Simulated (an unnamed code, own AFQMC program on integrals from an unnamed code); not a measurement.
**AlSiH₂ (doublet): AFQMC on the coupled-cluster ladder at distance Si1–Al2 = 2.226 Å, cc-pVDZ**

How near does AFQMC come to the top of the ladder for AlSiH₂ (doublet)?

Computed with the unnamed code, Gaussian basis, and an in-house AFQMC program on its integrals; all values are calculated. Level: cc-pVDZ, frozen cores.

To be run: PBE (unrestricted); r2SCAN (unrestricted); PBE0 (unrestricted); B3LYP (unrestricted); wB97M-V (unrestricted); B2PLYP (unrestricted); CCSD(T) on UHF; CCSDT(Q) on UHF; Phaseless AFQMC, CISD trial on UHF.

**1. The system**

The geometry derives from a PBE0/def2-TZVP stationary point (not a proven minimum). One bond is set to the value named and the two fragments are kept rigid.

4 atoms, charge 0, spin multiplicity 2.

Atoms are counted from 1 here; the program's logs count them from 0.

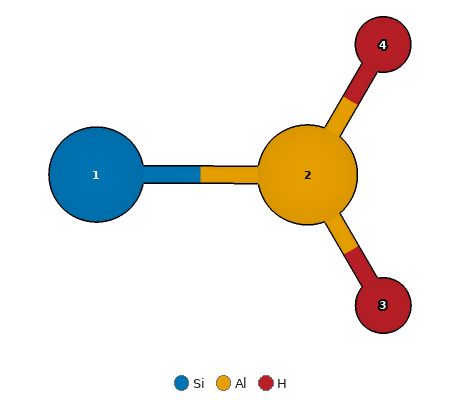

The geometry (silicon blue, aluminium amber, hydrogen red); atoms are numbered from 1 in the order of the file.

**2. PBE (unrestricted)**

in.yaml

```yaml
crystal:
  periodic: [false, false, false]
  atoms:
    - {symbol: Si, position_ang: [0.000000, 0.000000, 1.158966]}
    - {symbol: Al, position_ang: [0.000000, 0.000000, -1.067034]}
    - {symbol: H, position_ang: [0.000000, -1.380606, -1.865147]}
    - {symbol: H, position_ang: [0.000000, 1.380606, -1.865147]}
basis:
  gaussian: {orbitals: cc-pVDZ}
magnetization: {spin_polarized: true, initial_magnetization: 1}
hamiltonian: {xc: {name: PBE}}
output: {orbitals: {seedname: orbitals}}
```

On the command line:

```console
$ dft run in.yaml --threads 1 --pin off --events-out ev --progress --plain --max-ram 1382MiB
```

The program printed:

```text
Functional definition: PBE
  name "PBE"
  cite "Perdew, Burke & Ernzerhof, Phys. Rev. Lett. 77, 3865 (1996) doi:10.1103/PhysRevLett.77.3865"
  parent pbe
  parameter kappa = 0.804
  parameter beta = 0.06672455060314922
  exchange = pbe_x(kappa = kappa, mu = beta*pi^2/3)
  correlation = pbe_c(beta = beta)
451 factors; integrals over basis functions are off by at most 9.6e-4 eV
mean field evaluation 1: about -14494.6252 eV, gradient 9.4e0 eV
mean field evaluation 2: about -14492.2219 eV, gradient 1.6e1 eV
mean field evaluation 4: about -14495.6598 eV, gradient 6.2e-1 eV
mean field evaluation 8: about -14495.6606 eV, gradient 7.5e-3 eV
mean field evaluation 16: about -14495.6691 eV, gradient 2.3e-1 eV
mean field evaluation 32: about -14494.7067 eV, gradient 3.4e0 eV
mean field evaluation 64: about -14495.0099 eV, gradient 4.9e-1 eV
mean field evaluation 96: about -14495.0781 eV, gradient 7.8e-1 eV
mean field evaluation 128: about -14494.9421 eV, gradient 3.9e-1 eV
mean field -14495.67009791 eV, -532.7060505802 hartree, gradient 1.8e-5 eV, S^2 0.944993; 21 other end points of the search recorded, 0 dependent functions left out
reference -14495.67013346 eV, -532.7060518864 hartree; 15, 14 occupied and 31, 32 virtual orbitals, 451 factors
Total energy: -14495.67013346 eV, -532.7060518864 hartree
```

Run time: 5 s. Hardware: 1 thread of Intel Xeon 6975P-C (Granite Rapids), shared host.

From the report: ⟨S²⟩ of the determinant 0.945 (pure doublet: 0.75).

**3. r2SCAN (unrestricted)**

Edit in.yaml of step 2 so:

```diff
@@ -10,3 +10,2 @@
 magnetization: {spin_polarized: true, initial_magnetization: 1}
-hamiltonian: {xc: {name: PBE}}
-output: {orbitals: {seedname: orbitals}}
+hamiltonian: {xc: {name: r2SCAN}}
```

Same command.

The program printed:

```text
Functional definition: r2SCAN
  name "r2SCAN"
  cite "Furness, Kaplan, Ning, Perdew & Sun, J. Phys. Chem. Lett. 11, 8208 (2020) doi:10.1021/acs.jpclett.0c02405"
  cite "Furness, Kaplan, Ning, Perdew & Sun, J. Phys. Chem. Lett. 11, 9248 (2020) doi:10.1021/acs.jpclett.0c03077"
  parent r2scan
  parameter k0 = 0.174
  parameter k1 = 0.065
  parameter a1 = 4.9479
  exchange = r2scan_x(k0 = k0, k1 = k1, a1 = a1)
  correlation = r2scan_c
451 factors; integrals over basis functions are off by at most 9.6e-4 eV
mean field evaluation 1: about -14501.2177 eV, gradient 7.7e0 eV
mean field evaluation 2: about -14500.6878 eV, gradient 9.6e0 eV
mean field evaluation 4: about -14501.9429 eV, gradient 2.9e-1 eV
mean field evaluation 8: about -14501.9406 eV, gradient 2.1e-2 eV
mean field evaluation 16: about -14501.9406 eV, gradient 2.5e-5 eV
mean field evaluation 32: about -14501.9405 eV, gradient 7.5e-2 eV
mean field evaluation 64: about -14501.0384 eV, gradient 3.8e-3 eV
mean field evaluation 96: about -14501.9362 eV, gradient 5.3e-1 eV
mean field evaluation 128: about -14501.7608 eV, gradient 2.3e0 eV
mean field -14502.02968863 eV, -532.9397612284 hartree, gradient 1.1e-5 eV, S^2 1.236220; 21 other end points of the search recorded, 0 dependent functions left out
reference -14502.02970226 eV, -532.9397617294 hartree; 15, 14 occupied and 31, 32 virtual orbitals, 451 factors
Total energy: -14502.02970226 eV, -532.9397617294 hartree
```

Run time: 12 s. Hardware: 1 thread of Intel Xeon 6975P-C (Granite Rapids), shared host.

From the report: ⟨S²⟩ of the determinant 1.236 (pure doublet: 0.75).

**4. PBE0 (unrestricted)**

Edit in.yaml of step 3 so:

```diff
@@ -10,2 +10,3 @@
 magnetization: {spin_polarized: true, initial_magnetization: 1}
-hamiltonian: {xc: {name: r2SCAN}}
+hamiltonian: {xc: {name: PBE0}}
+output: {orbitals: {seedname: orbitals}}
```

The command is unchanged.

The program printed:

```text
Functional definition: PBE0
  name "PBE0"
  cite "Adamo & Barone, J. Chem. Phys. 110, 6158 (1999) doi:10.1063/1.478522"
  cite "Perdew, Burke & Ernzerhof, Phys. Rev. Lett. 77, 3865 (1996) doi:10.1103/PhysRevLett.77.3865"
  parent pbe
  parameter a = 0.25
  parameter kappa = 0.804
  parameter beta = 0.06672455060314922
  exchange = (1 - a)*pbe_x(kappa = kappa, mu = beta*pi^2/3) + a*exact_x
  correlation = pbe_c(beta = beta)
451 factors; integrals over basis functions are off by at most 9.6e-4 eV
mean field evaluation 1: about -14496.5491 eV, gradient 6.7e0 eV
mean field evaluation 2: about -14496.8346 eV, gradient 4.3e0 eV
mean field evaluation 4: about -14497.0750 eV, gradient 1.5e-1 eV
mean field evaluation 8: about -14497.1178 eV, gradient 2.4e-2 eV
mean field evaluation 16: about -14497.1380 eV, gradient 2.2e-1 eV
mean field evaluation 32: about -14497.1178 eV, gradient 9.2e-3 eV
mean field -14497.14405017 eV, -532.7602173268 hartree, gradient 1.2e-5 eV, S^2 1.045513; 7 other end points of the search recorded, 0 dependent functions left out
reference -14497.14407720 eV, -532.7602183200 hartree; 15, 14 occupied and 31, 32 virtual orbitals, 451 factors
Total energy: -14497.14407720 eV, -532.7602183200 hartree
```

Run time: 2.4 s. Hardware: 1 thread of Intel Xeon 6975P-C (Granite Rapids), shared host.

From the report: ⟨S²⟩ of the determinant 1.046 (pure doublet: 0.75).

**5. B3LYP (unrestricted)**

Edit in.yaml of step 4 so:

```diff
@@ -10,3 +10,2 @@
 magnetization: {spin_polarized: true, initial_magnetization: 1}
-hamiltonian: {xc: {name: PBE0}}
-output: {orbitals: {seedname: orbitals}}
+hamiltonian: {xc: {name: B3LYP}}
```

Same command.

The program printed:

```text
Functional definition: B3LYP
  name "B3LYP"
  cite "Stephens, Devlin, Chabalowski & Frisch, J. Phys. Chem. 98, 11623 (1994) doi:10.1021/j100096a001"
  cite "Becke, Phys. Rev. A 38, 3098 (1988) doi:10.1103/PhysRevA.38.3098"
  cite "Lee, Yang & Parr, Phys. Rev. B 37, 785 (1988) doi:10.1103/PhysRevB.37.785"
  cite "Vosko, Wilk & Nusair, Can. J. Phys. 58, 1200 (1980) doi:10.1139/p80-159"
  parameter a0 = 0.2
  parameter ax = 0.72
  parameter ac = 0.81
  exchange = (1 - a0 - ax)*slater_x + ax*b88_x + a0*exact_x
  correlation = (1 - ac)*vwn_rpa_c + ac*lyp_c
451 factors; integrals over basis functions are off by at most 9.6e-4 eV
mean field evaluation 1: about -14504.0952 eV, gradient 7.7e0 eV
mean field evaluation 2: about -14504.4047 eV, gradient 5.3e0 eV
mean field evaluation 4: about -14504.7672 eV, gradient 1.7e-1 eV
mean field evaluation 8: about -14504.8011 eV, gradient 3.3e-3 eV
mean field evaluation 16: about -14504.8005 eV, gradient 2.1e-1 eV
mean field evaluation 32: about -14504.8031 eV, gradient 1.9e-5 eV
mean field -14504.80309896 eV, -533.0416821779 hartree, gradient 9.1e-6 eV, S^2 0.841430; 6 other end points of the search recorded, 0 dependent functions left out
reference -14504.80331374 eV, -533.0416900713 hartree; 15, 14 occupied and 31, 32 virtual orbitals, 451 factors
Total energy: -14504.80331374 eV, -533.0416900713 hartree
```

It took 2.6 s on 1 thread of Intel Xeon 6975P-C (Granite Rapids), shared host.

From the report: ⟨S²⟩ of the determinant 0.841 (pure doublet: 0.75).

**6. wB97M-V (unrestricted)**

Edit in.yaml of step 5 so:

```diff
@@ -10,2 +10,3 @@
 magnetization: {spin_polarized: true, initial_magnetization: 1}
-hamiltonian: {xc: {name: B3LYP}}
+hamiltonian: {xc: {name: wB97M-V}}
+output: {orbitals: {seedname: orbitals}}
```

Launched as before.

The program printed:

```text
Functional definition: wB97M-V
  name "wB97M-V"
  cite "Mardirossian & Head-Gordon, J. Chem. Phys. 144, 214110 (2016) doi:10.1063/1.4952647"
  cite "Becke, J. Chem. Phys. 107, 8554 (1997) doi:10.1063/1.475007"
  cite "Vydrov & Van Voorhis, J. Chem. Phys. 133, 244103 (2010) doi:10.1063/1.3521275"
  # Of w^i u^j: cxij and so on, Table III.
  parameter omega = 0.3/bohr
  parameter cx = 0.15
  parameter cx01 = 1.007
  parameter cx10 = 0.259
  parameter css00 = 0.443
  parameter css04 = -1.437
  parameter css10 = -4.535
  parameter css20 = -3.390
  parameter css43 = 4.278
  parameter cos00 = 1.000
  parameter cos10 = 1.358
  parameter cos20 = 2.924
  parameter cos21 = -8.812
  parameter cos60 = -1.390
  parameter cos61 = 9.142
  parameter b = 6.0
  parameter c = 0.01
  gx(w, u) = 1 - cx + cx01*u + cx10*w
  gss(w, u) = css00 + css04*u^4 + css10*w + css20*w^2 + css43*w^4*u^3
  gos(w, u) = cos00 + cos10*w + (cos20 + cos21*u)*w^2 + (cos60 + cos61*u)*w^6
  exchange = spin_sum(e_x_unif_sr(omega)*gx(b97_w, b97_u_x)) + cx*exact_x_sr(omega) + exact_x_lr(omega)
  correlation = spin_sum(e_c_pw_mod_same_spin*gss(b97_w, b97_u_same))
      + integral(e_c_pw_mod_opposite_spin*gos(b97_w_opposite, b97_u_opposite)) + vv10(b, c)
451 factors; integrals over basis functions are off by at most 9.6e-4 eV
168 factors; integrals over basis functions are off by at most 1.3e-5 eV
mean field evaluation 1: about -14501.9642 eV, gradient 6.0e0 eV
mean field evaluation 2: about -14502.3771 eV, gradient 1.9e0 eV
mean field evaluation 4: about -14502.4188 eV, gradient 5.2e-1 eV
mean field evaluation 8: about -14502.4497 eV, gradient 4.2e-2 eV
mean field evaluation 16: about -14502.4497 eV, gradient 5.2e-5 eV
mean field evaluation 32: about -14501.8712 eV, gradient 2.4e0 eV
mean field -14502.44974335 eV, -532.9551979546 hartree, gradient 2.5e-5 eV, S^2 0.751428; 3 other end points of the search recorded, 0 dependent functions left out
reference -14502.44978477 eV, -532.9551994768 hartree; 15, 14 occupied and 31, 32 virtual orbitals, 451 factors
Total energy: -14502.44978477 eV, -532.9551994768 hartree
```

It took 4.5 s on 1 thread of Intel Xeon 6975P-C (Granite Rapids), shared host.

From the report: ⟨S²⟩ of the determinant 0.751 (pure doublet: 0.75).

**7. B2PLYP (unrestricted)**

Edit in.yaml of step 6 so:

```diff
@@ -10,3 +10,3 @@
 magnetization: {spin_polarized: true, initial_magnetization: 1}
-hamiltonian: {xc: {name: wB97M-V}}
-output: {orbitals: {seedname: orbitals}}
+hamiltonian: {xc: {name: B2PLYP}}
+correlation: {electrons: outside_noble_gas}
```

The command is unchanged.

The program printed:

```text
Functional definition: B2PLYP
  name "B2PLYP"
  cite "Grimme, J. Chem. Phys. 124, 034108 (2006) doi:10.1063/1.2148954"
  cite "Becke, Phys. Rev. A 38, 3098 (1988) doi:10.1103/PhysRevA.38.3098"
  cite "Lee, Yang & Parr, Phys. Rev. B 37, 785 (1988) doi:10.1103/PhysRevB.37.785"
  parameter a = 0.53
  parameter c = 0.27
  exchange = (1 - a)*b88_x + a*exact_x
  correlation = (1 - c)*lyp_c + c*(mp2_os + mp2_ss)
451 factors; integrals over basis functions are off by at most 9.6e-4 eV
mean field evaluation 1: about -14495.1493 eV, gradient 5.9e0 eV
mean field evaluation 2: about -14495.1498 eV, gradient 5.9e0 eV
mean field evaluation 4: about -14495.6139 eV, gradient 5.6e-1 eV
mean field evaluation 8: about -14495.6197 eV, gradient 1.2e-2 eV
mean field evaluation 16: about -14495.6197 eV, gradient 3.3e-6 eV
mean field evaluation 32: about -14495.1493 eV, gradient 5.9e0 eV
mean field -14495.65504154 eV, -532.7054972686 hartree, gradient 2.7e-6 eV, S^2 1.072913; 6 other end points of the search recorded, 0 dependent functions left out
10 core orbitals not correlated: weight in the atoms' cores, before any rotation towards them, 1.000 or more for the frozen orbitals, at most 0.000 for the correlated occupied ones
reference -14495.65517834 eV, -532.7055022959 hartree; 5, 4 occupied and 31, 32 virtual orbitals, 451 factors
second order -4.16760027 eV of doubles, -0.00000000 eV of singles
Total energy: -14496.78043041 eV, -532.7468545469 hartree
```

Run time: 2.1 s. Hardware: 1 thread of Intel Xeon 6975P-C (Granite Rapids), shared host.

From the report: ⟨S²⟩ of the determinant 1.073 (pure doublet: 0.75).

**8. CCSD(T) on UHF**

Edit in.yaml of step 7 so:

```diff
@@ -10,3 +10,2 @@
 magnetization: {spin_polarized: true, initial_magnetization: 1}
-hamiltonian: {xc: {name: B2PLYP}}
-correlation: {electrons: outside_noble_gas}
+correlation: {method: ccsd_t, electrons: outside_noble_gas, hamiltonian_folder: ham}
```

The command is unchanged.

The program printed:

```text
Functional definition: HF
  name "HF"
  cite "Fock, Z. Phys. 61, 126 (1930) doi:10.1007/BF01340294"
  parent pbe
  exchange = exact_x
  correlation = 0
451 factors; integrals over basis functions are off by at most 9.6e-4 eV
mean field evaluation 1: about -14473.1483 eV, gradient 7.3e0 eV
mean field evaluation 2: about -14473.1509 eV, gradient 7.3e0 eV
mean field evaluation 4: about -14474.0463 eV, gradient 7.0e-1 eV
mean field evaluation 8: about -14474.0605 eV, gradient 3.7e-3 eV
mean field evaluation 16: about -14474.2487 eV, gradient 1.9e-2 eV
mean field evaluation 32: about -14474.0605 eV, gradient 1.8e-4 eV
mean field evaluation 64: about -14473.5009 eV, gradient 1.5e-2 eV
mean field evaluation 96: about -14474.2485 eV, gradient 6.7e-2 eV
mean field evaluation 128: about -14474.1720 eV, gradient 1.0e0 eV
mean field evaluation 160: about -14474.2477 eV, gradient 1.0e-1 eV
mean field evaluation 192: about -14473.5093 eV, gradient 1.5e0 eV
mean field evaluation 224: about -14474.2487 eV, gradient 2.5e-6 eV
mean field evaluation 256: about -14473.5223 eV, gradient 1.2e-2 eV
mean field evaluation 288: about -14474.2487 eV, gradient 1.6e-4 eV
mean field evaluation 320: about -14472.9657 eV, gradient 5.2e-3 eV
mean field evaluation 352: about -14474.2015 eV, gradient 1.3e0 eV
mean field evaluation 384: about -14474.2487 eV, gradient 1.3e-2 eV
mean field evaluation 416: about -14472.2596 eV, gradient 5.9e0 eV
mean field evaluation 448: about -14471.1034 eV, gradient 4.5e0 eV
mean field evaluation 480: about -14473.4936 eV, gradient 1.6e-1 eV
mean field evaluation 512: about -14472.9657 eV, gradient 1.0e-3 eV
mean field evaluation 544: about -14471.1519 eV, gradient 3.6e-4 eV
mean field evaluation 576: about -14473.5009 eV, gradient 4.0e-4 eV
mean field evaluation 608: about -14471.4070 eV, gradient 6.8e0 eV
mean field evaluation 640: about -14471.1518 eV, gradient 4.6e-2 eV
mean field evaluation 672: about -14474.0584 eV, gradient 2.3e-1 eV
mean field evaluation 704: about -14473.5223 eV, gradient 8.2e-4 eV
mean field evaluation 736: about -14472.9628 eV, gradient 1.4e-1 eV
mean field evaluation 768: about -14472.7899 eV, gradient 6.0e0 eV
mean field evaluation 800: about -14471.9370 eV, gradient 4.7e0 eV
mean field evaluation 832: about -14474.0595 eV, gradient 1.7e-1 eV
mean field evaluation 864: about -14473.5672 eV, gradient 2.3e-3 eV
mean field evaluation 896: about -14473.4950 eV, gradient 6.3e-2 eV
mean field evaluation 928: about -14471.1519 eV, gradient 5.9e-3 eV
mean field evaluation 960: about -14473.5222 eV, gradient 6.8e-2 eV
mean field evaluation 992: about -14473.4947 eV, gradient 4.1e-2 eV
mean field evaluation 1024: about -14472.9652 eV, gradient 1.0e-1 eV
mean field evaluation 1056: about -14469.5174 eV, gradient 9.5e-1 eV
mean field evaluation 1088: about -14471.7270 eV, gradient 7.9e-4 eV
mean field evaluation 1120: about -14471.1519 eV, gradient 5.7e-4 eV
mean field evaluation 1152: about -14474.0605 eV, gradient 1.9e-2 eV
mean field evaluation 1184: about -14473.5672 eV, gradient 1.7e-4 eV
mean field evaluation 1216: about -14472.9657 eV, gradient 1.0e-2 eV
mean field evaluation 1248: about -14473.5202 eV, gradient 3.2e-1 eV
mean field evaluation 1280: about -14471.7270 eV, gradient 5.1e-4 eV
mean field evaluation 1312: about -14473.5211 eV, gradient 2.4e-2 eV
mean field -14474.24868234 eV, -531.9188280778 hartree, gradient 2.5e-6 eV, S^2 1.350458; 28 other end points of the search recorded, 0 dependent functions left out
determinant -14474.24868234 eV, -531.9188280778 hartree, with singles and doubles -14478.43119963 eV, -532.0725327533 hartree
determinant -14473.93664415 eV, -531.9073608859 hartree, with singles and doubles -14477.98961220 eV, -532.0563047145 hartree
determinant -14473.56718555 eV, -531.8937835326 hartree, with singles and doubles -14477.72499980 eV, -532.0465803881 hartree
determinant -14473.52233464 eV, -531.8921352923 hartree, with singles and doubles -14477.92205103 eV, -532.0538218873 hartree
determinant -14473.50092140 eV, -531.8913483700 hartree, with singles and doubles -14477.66445942 eV, -532.0443555704 hartree
determinant -14473.49478049 eV, -531.8911226958 hartree, with singles and doubles -14477.68943388 eV, -532.0452733647 hartree
determinant -14472.96571345 eV, -531.8716798407 hartree, with singles and doubles -14477.49374866 eV, -532.0380820654 hartree
determinant -14471.72703818 eV, -531.8261593642 hartree, with singles and doubles -14476.17247089 eV, -531.9895260032 hartree
determinant -14471.15188673 eV, -531.8050229382 hartree, with singles and doubles -14475.85045837 eV, -531.9776922611 hartree
determinant -14474.24868234 eV, -531.9188280778 hartree, with singles and doubles -14478.47969996 eV, -532.0743151076 hartree
determinant -14473.93664415 eV, -531.9073608859 hartree, with singles and doubles -14477.99629967 eV, -532.0565504746 hartree
determinant -14473.52233464 eV, -531.8921352923 hartree, with singles and doubles -14477.92275840 eV, -532.0538478825 hartree
determinant -14474.06046507 eV, -531.9119112206 hartree, with singles and doubles -14478.50039226 eV, -532.0750755354 hartree
10 core orbitals not correlated: weight in the atoms' cores, before any rotation towards them, 1.000 or more for the frozen orbitals, at most 0.000 for the correlated occupied ones
reference -14474.24868234 eV, -531.9188280778 hartree; 5, 4 occupied and 31, 32 virtual orbitals, 451 factors
second order -3.08328093 eV of doubles, -0.00000000 eV of singles
cycle   1  -4.23101663 eV  change    1.0e-6 eV  update   4.4e-6
perturbative correction -0.11631872 eV, -0.0042746340 hartree
Total energy: -14478.59601768 eV, -532.0785897049 hartree
```

Run time: 6.5 s. Hardware: 1 thread of Intel Xeon 6975P-C (Granite Rapids), shared host.

From the report: ⟨S²⟩ of the determinant 1.350 (pure doublet: 0.75); correlation -4.3473 eV; T1 0.092; largest double amplitude 0.09. The determinant is far from a pure spin state, so its energy mixes those of several spin states (harmless only where they are near-degenerate, as at dissociation).

This run also writes the integrals to the folder ham.

(Part 1 of 2 ends here.)
